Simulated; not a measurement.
# Ti: biaxial against axial strain

The task, for Ti: map the energy over biaxial and axial strain.

Computed with an electronic-structure code (DFT PBE, scalar-relativistic, plane waves, PAW, unless a step's input says otherwise).

## 1. Starting point

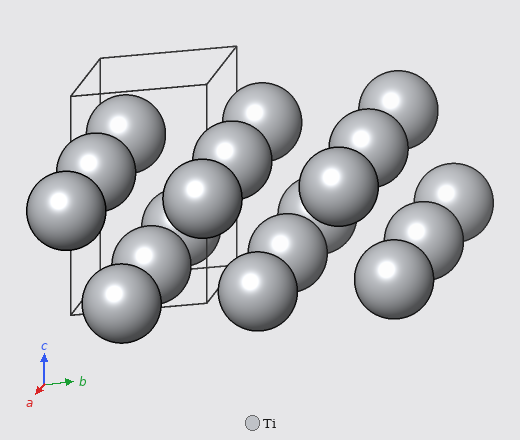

Start, viewed slightly off an axis; titanium light grey. 3×3×1 cells are drawn.

Coordinates:

```
CELL_PARAMETERS angstrom
2.95000 0.00000 0.00000
-1.47500 2.55477 0.00000
0.00000 0.00000 4.68600
ATOMIC_POSITIONS crystal
Ti 0.33333 0.66667 0.25000
Ti 0.66667 0.33333 0.75000
```

The cell is taken as given, not relaxed at this level.

## 2. The undisturbed cell

input.yaml

```yaml
crystal:
  lattice:
    - [2.9499978604, 0.0, 0.0]
    - [-1.4749989302, 2.5547730882, 0.0]
    - [0.0, 0.0, 4.686]
  atoms:
    - { symbol: Ti, position: [0.3333333333, 0.6666666667, 0.25] }
    - { symbol: Ti, position: [0.6666666667, 0.3333333333, 0.75] }
basis:
  ecutwfc: 420
kpoints:
  mp_grid: { grid: [18, 18, 10] }
hamiltonian:
  xc: pbe
scf:
  occupations: { method: gaussian, width: 0.15 }
output:
  forces: true
  stress: true
  eigenvalues: true
```

The log of the run, shortened:

```text
Warning: RAYON_NUM_THREADS=1 ignored (pool sized by the plan → 1); use --threads N
[...]
Pseudopotentials: kind: paw
Pseudopotential: Ti, paw, valence charge 12, recommended cutoff 420 eV (normal), Ti.paw
Functional definition: PBE
[...]
Crystal: 2 atoms, lattice volume = 35.316 Å³
Basis set: ecut = 420 eV, 687 PW (Γ), exchange–correlation on 40×40×64 points (8 copies of the dense FFT grid, shifted against one another)
Bands: 16, of which v1, the nominal top of the filled ones, is band 12 counted from 1 (11 counted from 0)
Symmetry: 24 space group operations
Space group: P63/mmc (ITA 194), of the structure as read, at distance tolerance 3.3e-5 Å
k-points: 222 of 3240
[...]
SCF iter   1: F=—  HF=-4999.342890 eV  |F-HF|=—  |Δ(HF+E_count)|=         —  Δρ=4.71e-3  dr2=3.70e-3  ethr=1.77e-3  ⟨swp⟩=3.3  Hψ=13622  notcnv=0
[...]
SCF iter   6: F=-4999.342349 eV  HF=-4999.342349 eV  |F-HF|=1.36e-11  |Δ(HF+E_count)|=   4.47e-9  Δρ=6.45e-7  dr2=7.75e-11  ethr=9.01e-11  ⟨swp⟩=1.9  Hψ=10815  notcnv=0
the search or the solves at the SCF's close seem to have found levels that the self-consistency loop had missed (the run counts 2). By its estimate they hold under 1e-12 electrons; where the run keeps them, the occupations were computed again with them
[...]
SCF converged after 6 iterations
Free energy (F): -4999.342349 eV
[...]
E sigma→0 (E₀):  -4999.330532 eV
Entropy (-TS):   -0.023634 eV (-11.817 meV/atom)
Fermi energy:    13.122583 eV
[...]
--- Forces (eV/Å), atoms counted from 1 ---
  atom   1  Ti     0.00000000    -0.00000000     0.00000000
  atom   2  Ti     0.00000000     0.00000000     0.00000000
[...]
--- Stress (GPa, compression-positive) ---
       -1.481375      -0.000000       0.000000
       -0.000000      -1.481375       0.000000
        0.000000       0.000000      -1.943058
  P = ⅓ Tr σ = -1.6353 GPa (-16.353 kbar)
--- Band table (eV; the first three rows and the last of 222) ---
  k-point 0: bands = ["-43.7188", "-43.5911", "-20.3027", "-19.6916", "-19.6916", "-19.6320", "-19.5967", "-19.5967", "6.9738", "10.4769", "13.8152", "13.8944", "13.8944", "13.9840", "14.3772", "14.3772"]
[...]
```

It took 13 s on 1 thread of an Arm CPU, shared host; peak memory 0.4 GiB.

Reference values: F = -4999.3423 eV; pressure -1.64 GPa; largest force 0.000 eV/Å; gap on the mesh none (metal).

## 3. Setting up biaxial against axial strain

The cell is strained by p along both x and y and by q along z, with fractional coordinates fixed.

## 4. Point p = -0.030, q = -0.030

input.yaml: that of step 2 with these lines changed.

```diff
@@ -2,5 +2,5 @@
   lattice:
-    - [2.9499978604, 0.0, 0.0]
-    - [-1.4749989302, 2.5547730882, 0.0]
-    - [0.0, 0.0, 4.686]
+    - [2.8614979246, 0.0, 0.0]
+    - [-1.4307489623, 2.4781298956, 0.0]
+    - [0.0, 0.0, 4.54542]
   atoms:
```

The log of the run, shortened:

```text
Warning: RAYON_NUM_THREADS=1 ignored (pool sized by the plan → 1); use --threads N
[...]
[... 3 set-up lines as earlier in the session ...]
[...]
Crystal: 2 atoms, lattice volume = 32.232 Å³
Basis set: ecut = 420 eV, 615 PW (Γ), exchange–correlation on 40×40×64 points (8 copies of the dense FFT grid, shifted against one another)
Bands: 16, of which v1, the nominal top of the filled ones, is band 12 counted from 1 (11 counted from 0)
[... 1 set-up line as earlier in the session ...]
Space group: P63/mmc (ITA 194), of the structure as read, at distance tolerance 3.2e-5 Å
k-points: 222 of 3240
[...]
SCF iter   1: F=—  HF=-4999.272268 eV  |F-HF|=—  |Δ(HF+E_count)|=         —  Δρ=5.22e-3  dr2=3.97e-3  ethr=1.77e-3  ⟨swp⟩=3.3  Hψ=13703  notcnv=0
[...]
the search or the solves at the SCF's close seem to have found levels that the self-consistency loop had missed (the run counts 2). By its estimate they hold under 1e-12 electrons; where the run keeps them, the occupations were computed again with them
[...]
SCF converged after 6 iterations
Free energy (F): -4999.271484 eV
[...]
E sigma→0 (E₀):  -4999.260665 eV
Entropy (-TS):   -0.021636 eV (-10.818 meV/atom)
Fermi energy:    14.600712 eV
[...]
--- Forces (eV/Å), atoms counted from 1 ---
  atom   1  Ti     0.00000000    -0.00000000     0.00000000
  atom   2  Ti     0.00000000     0.00000000     0.00000000
[...]
--- Stress (GPa, compression-positive) ---
        9.853927      -0.000000       0.000000
       -0.000000       9.853927       0.000000
        0.000000       0.000000       9.613006
  P = ⅓ Tr σ = 9.7736 GPa (97.736 kbar)
--- Band table (eV; the first three rows and the last of 222) ---
  k-point 0: bands = ["-42.0863", "-41.9013", "-18.7842", "-17.9775", "-17.9775", "-17.8847", "-17.8530", "-17.8530", "8.2622", "11.7298", "15.4199", "15.4199", "15.5312", "15.5554", "15.9732", "15.9732"]
[...]
```

Run time: 12 s. Hardware: 1 thread of an Arm CPU, shared host; peak memory 0.4 GiB.

## 5. Point p = -0.030, q = 0.000

input.yaml: that of step 4 with these lines changed.

```diff
@@ -4,3 +4,3 @@
     - [-1.4307489623, 2.4781298956, 0.0]
-    - [0.0, 0.0, 4.54542]
+    - [0.0, 0.0, 4.686]
   atoms:
```

The log of the run, shortened:

```text
[...]
SCF converged after 6 iterations
Free energy (F): -4999.309724 eV
[...]
E sigma→0 (E₀):  -4999.298288 eV
Entropy (-TS):   -0.022873 eV (-11.436 meV/atom)
Fermi energy:    14.082827 eV
[...]
--- Forces (eV/Å), atoms counted from 1 ---
  atom   1  Ti     0.00000000    -0.00000000     0.00000000
  atom   2  Ti     0.00000000     0.00000000     0.00000000
[...]
--- Stress (GPa, compression-positive) ---
        6.855378       0.000000       0.000000
        0.000000       6.855378       0.000000
        0.000000       0.000000       2.888537
  P = ⅓ Tr σ = 5.5331 GPa (55.331 kbar)
--- Band table (eV; the first three rows and the last of 222) ---
  k-point 0: bands = ["-42.6315", "-42.4853", "-19.2619", "-18.5270", "-18.5270", "-18.4944", "-18.4302", "-18.4302", "7.8145", "11.2850", "14.6681", "14.8026", "14.9374", "14.9374", "15.4121", "15.4121"]
[...]
```

Wall time 9.1 s (1 thread of an Arm CPU, shared host); peak memory 0.4 GiB.

## 6. Point p = -0.030, q = 0.030

input.yaml: that of step 5 with these lines changed.

```diff
@@ -4,3 +4,3 @@
     - [-1.4307489623, 2.4781298956, 0.0]
-    - [0.0, 0.0, 4.686]
+    - [0.0, 0.0, 4.82658]
   atoms:
```

The log of the run, shortened:

```text
[...]
SCF converged after 6 iterations
Free energy (F): -4999.309693 eV
[...]
E sigma→0 (E₀):  -4999.297777 eV
Entropy (-TS):   -0.023832 eV (-11.916 meV/atom)
Fermi energy:    13.592112 eV
[...]
--- Forces (eV/Å), atoms counted from 1 ---
  atom   1  Ti     0.00000000    -0.00000000    -0.00000000
  atom   2  Ti     0.00000000     0.00000000     0.00000000
[...]
--- Stress (GPa, compression-positive) ---
        4.209219       0.000000       0.000000
        0.000000       4.209219      -0.000000
        0.000000      -0.000000      -2.762352
  P = ⅓ Tr σ = 1.8854 GPa (18.854 kbar)
--- Band table (eV; the first three rows and the last of 222) ---
  k-point 0: bands = ["-43.1512", "-43.0360", "-19.7220", "-19.0700", "-19.0502", "-19.0502", "-18.9750", "-18.9750", "7.3994", "10.8449", "13.8602", "14.1213", "14.4731", "14.4731", "14.8796", "14.8796"]
[...]
```

Wall time 9.5 s (1 thread of an Arm CPU, shared host); peak memory 0.4 GiB.

## 7. At p = 0.000, q = -0.030

input.yaml: that of step 6 with these lines changed.

```diff
@@ -2,5 +2,5 @@
   lattice:
-    - [2.8614979246, 0.0, 0.0]
-    - [-1.4307489623, 2.4781298956, 0.0]
-    - [0.0, 0.0, 4.82658]
+    - [2.9499978604, 0.0, 0.0]
+    - [-1.4749989302, 2.5547730882, 0.0]
+    - [0.0, 0.0, 4.54542]
   atoms:
```

The log of the run, shortened:

```text
Warning: RAYON_NUM_THREADS=1 ignored (pool sized by the plan → 1); use --threads N
[...]
[... 3 set-up lines as earlier in the session ...]
[...]
Crystal: 2 atoms, lattice volume = 34.257 Å³
Basis set: ecut = 420 eV, 651 PW (Γ), exchange–correlation on 40×40×64 points (8 copies of the dense FFT grid, shifted against one another)
Bands: 16, of which v1, the nominal top of the filled ones, is band 12 counted from 1 (11 counted from 0)
[... 2 set-up lines as earlier in the session ...]
k-points: 222 of 3240
[...]
SCF iter   1: F=—  HF=-4999.337641 eV  |F-HF|=—  |Δ(HF+E_count)|=         —  Δρ=5.52e-3  dr2=5.51e-3  ethr=1.77e-3  ⟨swp⟩=3.3  Hψ=13534  notcnv=0
[...]
SCF iter   6: F=-4999.336275 eV  HF=-4999.336275 eV  |F-HF|=1.05e-10  |Δ(HF+E_count)|=   7.87e-9  Δρ=1.12e-6  dr2=1.99e-10  ethr=1.61e-10  ⟨swp⟩=1.9  Hψ=10903  notcnv=0
[...]
SCF converged after 6 iterations
Free energy (F): -4999.336275 eV
[...]
E sigma→0 (E₀):  -4999.324814 eV
Entropy (-TS):   -0.022923 eV (-11.461 meV/atom)
Fermi energy:    13.611533 eV
[...]
--- Forces (eV/Å), atoms counted from 1 ---
  atom   1  Ti    -0.00000000    -0.00000000     0.00000000
  atom   2  Ti    -0.00000000     0.00000000     0.00000000
[...]
--- Stress (GPa, compression-positive) ---
        0.810866       0.000000       0.000000
       -0.000000       0.810866       0.000000
        0.000000       0.000000       3.914624
  P = ⅓ Tr σ = 1.8455 GPa (18.455 kbar)
--- Band table (eV; the first three rows and the last of 222) ---
  k-point 0: bands = ["-43.1961", "-43.0347", "-19.8394", "-19.1671", "-19.1671", "-19.0548", "-19.0455", "-19.0455", "7.3893", "10.8967", "14.3514", "14.3514", "14.6674", "14.6793", "14.9108", "14.9108"]
[...]
```

It took 9.4 s on 1 thread of an Arm CPU, shared host; peak memory 0.4 GiB.

## 8. Point p = 0.000, q = 0.030

input.yaml: that of step 7 with these lines changed.

```diff
@@ -4,3 +4,3 @@
     - [-1.4749989302, 2.5547730882, 0.0]
-    - [0.0, 0.0, 4.54542]
+    - [0.0, 0.0, 4.82658]
   atoms:
```

The log of the run, shortened:

```text
[...]
SCF converged after 6 iterations
Free energy (F): -4999.312677 eV
[...]
E sigma→0 (E₀):  -4999.300210 eV
Entropy (-TS):   -0.024933 eV (-12.467 meV/atom)
Fermi energy:    12.658094 eV
[...]
--- Forces (eV/Å), atoms counted from 1 ---
  atom   1  Ti     0.00000000    -0.00000000     0.00000000
  atom   2  Ti     0.00000000     0.00000000     0.00000000
[...]
--- Stress (GPa, compression-positive) ---
       -3.436377      -0.000000       0.000000
        0.000000      -3.436377       0.000000
        0.000000       0.000000      -6.885277
  P = ⅓ Tr σ = -4.5860 GPa (-45.860 kbar)
--- Band table (eV; the first three rows and the last of 222) ---
  k-point 0: bands = ["-44.2174", "-44.1166", "-20.7485", "-20.1916", "-20.1916", "-20.1776", "-20.1176", "-20.1176", "6.5883", "10.0612", "13.0398", "13.3323", "13.4541", "13.4541", "13.8699", "13.8699"]
[...]
```

Run time: 13 s. Hardware: 1 thread of an Arm CPU, shared host; peak memory 0.41 GiB.

## 9. Point p = 0.030, q = -0.030

input.yaml: that of step 8 with these lines changed.

```diff
@@ -2,5 +2,5 @@
   lattice:
-    - [2.9499978604, 0.0, 0.0]
-    - [-1.4749989302, 2.5547730882, 0.0]
-    - [0.0, 0.0, 4.82658]
+    - [3.0384977962, 0.0, 0.0]
+    - [-1.5192488981, 2.6314162809, 0.0]
+    - [0.0, 0.0, 4.54542]
   atoms:
```

The log of the run, shortened:

```text
Warning: RAYON_NUM_THREADS=1 ignored (pool sized by the plan → 1); use --threads N
[...]
[... 3 set-up lines as earlier in the session ...]
[...]
Crystal: 2 atoms, lattice volume = 36.343 Å³
Basis set: ecut = 420 eV, 699 PW (Γ), exchange–correlation on 48×48×64 points (8 copies of the dense FFT grid, shifted against one another)
Bands: 16, of which v1, the nominal top of the filled ones, is band 12 counted from 1 (11 counted from 0)
[... 2 set-up lines as earlier in the session ...]
k-points: 222 of 3240
[...]
SCF iter   1: F=—  HF=-4999.301085 eV  |F-HF|=—  |Δ(HF+E_count)|=         —  Δρ=5.82e-3  dr2=7.37e-3  ethr=1.77e-3  ⟨swp⟩=3.3  Hψ=13581  notcnv=0
[...]
SCF iter   6: F=-4999.299004 eV  HF=-4999.299004 eV  |F-HF|=7.28e-12  |Δ(HF+E_count)|=   1.91e-8  Δρ=1.58e-6  dr2=5.26e-10  ethr=2.21e-10  ⟨swp⟩=2.0  Hψ=10867  notcnv=0
[...]
SCF converged after 6 iterations
Free energy (F): -4999.299004 eV
[...]
E sigma→0 (E₀):  -4999.286542 eV
Entropy (-TS):   -0.024926 eV (-12.463 meV/atom)
Fermi energy:    12.694792 eV
[...]
--- Forces (eV/Å), atoms counted from 1 ---
  atom   1  Ti     0.00000000    -0.00000000     0.00000000
  atom   2  Ti     0.00000000     0.00000000     0.00000000
[...]
--- Stress (GPa, compression-positive) ---
       -6.181203       0.000000       0.000000
        0.000000      -6.181203       0.000000
        0.000000       0.000000      -0.638286
  P = ⅓ Tr σ = -4.3336 GPa (-43.336 kbar)
--- Band table (eV; the first three rows and the last of 222) ---
  k-point 0: bands = ["-44.2257", "-44.0851", "-20.8175", "-20.2561", "-20.2561", "-20.1383", "-20.1383", "-20.1337", "6.6079", "10.1420", "13.3644", "13.3644", "13.8679", "13.8704", "13.9257", "13.9257"]
[...]
```

Wall time 10 s (1 thread of an Arm CPU, shared host); peak memory 0.41 GiB.

## 10. p = 0.030, q = 0.000

input.yaml: that of step 9 with these lines changed.

```diff
@@ -4,3 +4,3 @@
     - [-1.5192488981, 2.6314162809, 0.0]
-    - [0.0, 0.0, 4.54542]
+    - [0.0, 0.0, 4.686]
   atoms:
```

The log of the run, shortened:

```text
[...]
SCF converged after 6 iterations
Free energy (F): -4999.276739 eV
[...]
E sigma→0 (E₀):  -4999.264122 eV
Entropy (-TS):   -0.025233 eV (-12.616 meV/atom)
Fermi energy:    12.234297 eV
[...]
--- Forces (eV/Å), atoms counted from 1 ---
  atom   1  Ti    -0.00000000     0.00000000     0.00000000
  atom   2  Ti     0.00000000     0.00000000     0.00000000
[...]
--- Stress (GPa, compression-positive) ---
       -7.969044       0.000000       0.000000
        0.000000      -7.969044       0.000000
        0.000000       0.000000      -5.612054
  P = ⅓ Tr σ = -7.1834 GPa (-71.834 kbar)
--- Band table (eV; the first three rows and the last of 222) ---
  k-point 0: bands = ["-44.7274", "-44.6159", "-21.2674", "-20.7574", "-20.7574", "-20.6814", "-20.6650", "-20.6650", "6.2213", "9.7455", "12.9308", "12.9308", "13.0468", "13.2074", "13.4180", "13.4180"]
[...]
```

Run time: 10 s. Hardware: 1 thread of an Arm CPU, shared host; peak memory 0.41 GiB.

## 11. Point p = 0.030, q = 0.030

input.yaml: that of step 10 with these lines changed.

```diff
@@ -4,3 +4,3 @@
     - [-1.5192488981, 2.6314162809, 0.0]
-    - [0.0, 0.0, 4.686]
+    - [0.0, 0.0, 4.82658]
   atoms:
```

The log of the run, shortened:

```text
[...]
SCF converged after 6 iterations
Free energy (F): -4999.221808 eV
[...]
E sigma→0 (E₀):  -4999.208610 eV
Entropy (-TS):   -0.026397 eV (-13.198 meV/atom)
Fermi energy:    11.796104 eV
[...]
--- Forces (eV/Å), atoms counted from 1 ---
  atom   1  Ti     0.00000000    -0.00000000    -0.00000000
  atom   2  Ti     0.00000000     0.00000000     0.00000000
[...]
--- Stress (GPa, compression-positive) ---
       -9.411543       0.000000       0.000000
       -0.000000      -9.411543      -0.000000
        0.000000       0.000000      -9.918456
  P = ⅓ Tr σ = -9.5805 GPa (-95.805 kbar)
--- Band table (eV; the first three rows and the last of 222) ---
  k-point 0: bands = ["-45.2044", "-45.1162", "-21.6980", "-21.2342", "-21.2342", "-21.1981", "-21.1619", "-21.1619", "5.8626", "9.3533", "12.3004", "12.5138", "12.5138", "12.5858", "12.9356", "12.9356"]
[...]
```

Wall time 14 s (1 thread of an Arm CPU, shared host); peak memory 0.42 GiB.

## 12. p = -0.030, q = -0.015

input.yaml: that of step 11 with these lines changed.

```diff
@@ -2,5 +2,5 @@
   lattice:
-    - [3.0384977962, 0.0, 0.0]
-    - [-1.5192488981, 2.6314162809, 0.0]
-    - [0.0, 0.0, 4.82658]
+    - [2.8614979246, 0.0, 0.0]
+    - [-1.4307489623, 2.4781298956, 0.0]
+    - [0.0, 0.0, 4.61571]
   atoms:
```

The log of the run, shortened:

```text
[...]
SCF converged after 6 iterations
Free energy (F): -4999.295842 eV
[...]
E sigma→0 (E₀):  -4999.284789 eV
Entropy (-TS):   -0.022106 eV (-11.053 meV/atom)
Fermi energy:    14.338615 eV
[...]
--- Forces (eV/Å), atoms counted from 1 ---
  atom   1  Ti     0.00000000    -0.00000000     0.00000000
  atom   2  Ti     0.00000000     0.00000000     0.00000000
[...]
--- Stress (GPa, compression-positive) ---
        8.307540       0.000000       0.000000
       -0.000000       8.307540       0.000000
        0.000000       0.000000       6.092346
  P = ⅓ Tr σ = 7.5691 GPa (75.691 kbar)
--- Band table (eV; the first three rows and the last of 222) ---
  k-point 0: bands = ["-42.3618", "-42.1973", "-19.0251", "-18.2553", "-18.2553", "-18.1937", "-18.1455", "-18.1455", "8.0341", "11.5070", "15.1012", "15.1609", "15.1766", "15.1766", "15.6893", "15.6893"]
[...]
```

It took 9 s on 1 thread of an Arm CPU, shared host; peak memory 0.39 GiB.

## 13. Point p = -0.030, q = 0.015

input.yaml: that of step 12 with these lines changed.

```diff
@@ -4,3 +4,3 @@
     - [-1.4307489623, 2.4781298956, 0.0]
-    - [0.0, 0.0, 4.61571]
+    - [0.0, 0.0, 4.75629]
   atoms:
```

The log of the run, shortened:

```text
Warning: RAYON_NUM_THREADS=1 ignored (pool sized by the plan → 1); use --threads N
[...]
[... 3 set-up lines as earlier in the session ...]
[...]
Crystal: 2 atoms, lattice volume = 33.728 Å³
Basis set: ecut = 420 eV, 663 PW (Γ), exchange–correlation on 40×40×64 points (8 copies of the dense FFT grid, shifted against one another)
Bands: 16, of which v1, the nominal top of the filled ones, is band 12 counted from 1 (11 counted from 0)
[... 2 set-up lines as earlier in the session ...]
k-points: 222 of 3240
[...]
SCF iter   1: F=—  HF=-4999.314012 eV  |F-HF|=—  |Δ(HF+E_count)|=         —  Δρ=4.11e-3  dr2=2.12e-3  ethr=1.77e-3  ⟨swp⟩=3.3  Hψ=13696  notcnv=0
[...]
SCF iter   6: F=-4999.314102 eV  HF=-4999.314102 eV  |F-HF|=1.47e-10  |Δ(HF+E_count)|=  6.45e-10  Δρ=1.15e-6  dr2=1.73e-10  ethr=9.27e-11  ⟨swp⟩=1.2  Hψ=11106  notcnv=0
[...]
SCF converged after 6 iterations
Free energy (F): -4999.314102 eV
[...]
E sigma→0 (E₀):  -4999.302414 eV
Entropy (-TS):   -0.023376 eV (-11.688 meV/atom)
Fermi energy:    13.833572 eV
[...]
--- Forces (eV/Å), atoms counted from 1 ---
  atom   1  Ti    -0.00000000    -0.00000000     0.00000000
  atom   2  Ti    -0.00000000     0.00000000     0.00000000
[...]
--- Stress (GPa, compression-positive) ---
        5.486707       0.000000       0.000000
       -0.000000       5.486707       0.000000
        0.000000       0.000000      -0.036797
  P = ⅓ Tr σ = 3.6455 GPa (36.455 kbar)
--- Band table (eV; the first three rows and the last of 222) ---
  k-point 0: bands = ["-42.8950", "-42.7652", "-19.4944", "-18.7924", "-18.7924", "-18.7867", "-18.7070", "-18.7070", "7.6031", "11.0642", "14.2548", "14.4560", "14.7026", "14.7026", "15.1420", "15.1420"]
[...]
```

Wall time 9 s (1 thread of an Arm CPU, shared host); peak memory 0.4 GiB.

## 14. Point p = -0.015, q = -0.030

input.yaml: that of step 13 with these lines changed.

```diff
@@ -2,5 +2,5 @@
   lattice:
-    - [2.8614979246, 0.0, 0.0]
-    - [-1.4307489623, 2.4781298956, 0.0]
-    - [0.0, 0.0, 4.75629]
+    - [2.9057478925, 0.0, 0.0]
+    - [-1.4528739462, 2.5164514919, 0.0]
+    - [0.0, 0.0, 4.54542]
   atoms:
```

The log of the run, shortened:

```text
Warning: RAYON_NUM_THREADS=1 ignored (pool sized by the plan → 1); use --threads N
[...]
[... 3 set-up lines as earlier in the session ...]
[...]
Crystal: 2 atoms, lattice volume = 33.237 Å³
Basis set: ecut = 420 eV, 627 PW (Γ), exchange–correlation on 40×40×64 points (8 copies of the dense FFT grid, shifted against one another)
Bands: 16, of which v1, the nominal top of the filled ones, is band 12 counted from 1 (11 counted from 0)
[... 2 set-up lines as earlier in the session ...]
k-points: 222 of 3240
[...]
SCF iter   1: F=—  HF=-4999.318959 eV  |F-HF|=—  |Δ(HF+E_count)|=         —  Δρ=5.34e-3  dr2=4.66e-3  ethr=1.77e-3  ⟨swp⟩=3.3  Hψ=13646  notcnv=0
[...]
the search or the solves at the SCF's close seem to have found levels that the self-consistency loop had missed (the run counts 1). By its estimate they hold under 1e-12 electrons; where the run keeps them, the occupations were computed again with them
[...]
SCF converged after 6 iterations
Free energy (F): -4999.317907 eV
[...]
E sigma→0 (E₀):  -4999.306826 eV
Entropy (-TS):   -0.022162 eV (-11.081 meV/atom)
Fermi energy:    14.096389 eV
[...]
--- Forces (eV/Å), atoms counted from 1 ---
  atom   1  Ti     0.00000000    -0.00000000     0.00000000
  atom   2  Ti    -0.00000000     0.00000000    -0.00000000
[...]
--- Stress (GPa, compression-positive) ---
        5.059812       0.000000       0.000000
       -0.000000       5.059812       0.000000
        0.000000       0.000000       6.596496
  P = ⅓ Tr σ = 5.5720 GPa (55.720 kbar)
--- Band table (eV; the first three rows and the last of 222) ---
  k-point 0: bands = ["-42.6515", "-42.4787", "-19.3217", "-18.5855", "-18.5855", "-18.4816", "-18.4624", "-18.4624", "7.8134", "11.3026", "14.8750", "14.8750", "15.0995", "15.0998", "15.4319", "15.4319"]
[...]
```

Wall time 12 s (1 thread of an Arm CPU, shared host); peak memory 0.4 GiB.

## 15. At p = -0.015, q = 0.000

input.yaml: that of step 14 with these lines changed.

```diff
@@ -4,3 +4,3 @@
     - [-1.4528739462, 2.5164514919, 0.0]
-    - [0.0, 0.0, 4.54542]
+    - [0.0, 0.0, 4.686]
   atoms:
```

The log of the run, shortened:

```text
[...]
SCF converged after 6 iterations
Free energy (F): -4999.339482 eV
[...]
E sigma→0 (E₀):  -4999.327904 eV
Entropy (-TS):   -0.023154 eV (-11.577 meV/atom)
Fermi energy:    13.593211 eV
[...]
--- Forces (eV/Å), atoms counted from 1 ---
  atom   1  Ti    -0.00000000    -0.00000000     0.00000000
  atom   2  Ti     0.00000000     0.00000000     0.00000000
[...]
--- Stress (GPa, compression-positive) ---
        2.445361      -0.000000       0.000000
       -0.000000       2.445361       0.000000
        0.000000       0.000000       0.297297
  P = ⅓ Tr σ = 1.7293 GPa (17.293 kbar)
--- Band table (eV; the first three rows and the last of 222) ---
  k-point 0: bands = ["-43.1852", "-43.0486", "-19.7921", "-19.1223", "-19.1223", "-19.0746", "-19.0264", "-19.0264", "7.3823", "10.8706", "14.2303", "14.3879", "14.4055", "14.4055", "14.8848", "14.8848"]
[...]
```

Wall time 12 s (1 thread of an Arm CPU, shared host); peak memory 0.4 GiB.

[end of part 1 of 2]

Hardware for the timed runs behind this: one thread of Intel Xeon Platinum 8488C (Sapphire Rapids), where recorded. Some machines were shared, and the program was a development build.
